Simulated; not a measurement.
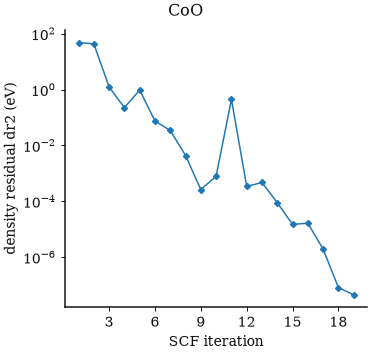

The plot shows the SCF iterations of a calculation: density residual dr2. dr2 is the charge part; the magnetisation has a residual of its own.

System: CoO (R3m, 4 atoms in the cell).
Method: DFT PBE, scalar-relativistic, plane waves, PAW; cutoff 420 eV, 12×12×12 k-mesh, fixed occupations, collinear spins.

> Was self-consistency reached?

The run converged; it took 19 iterations. The residual falls unevenly and jumps up by a factor of two or more 3 times on the way down, most sharply at step 11 (by about 3 orders of magnitude). The program keeps the magnetisation out of the quasi-Newton mixer until iteration 9 and then restarts the mixer with it.

Cost: the PBE single point behind this (4 atoms in its input) took 2.8 min on one thread of Intel Xeon at 2.5 GHz (Skylake/Cascade Lake), with a peak memory of 0.65 GiB. The host was shared with other jobs. The program was a development build.
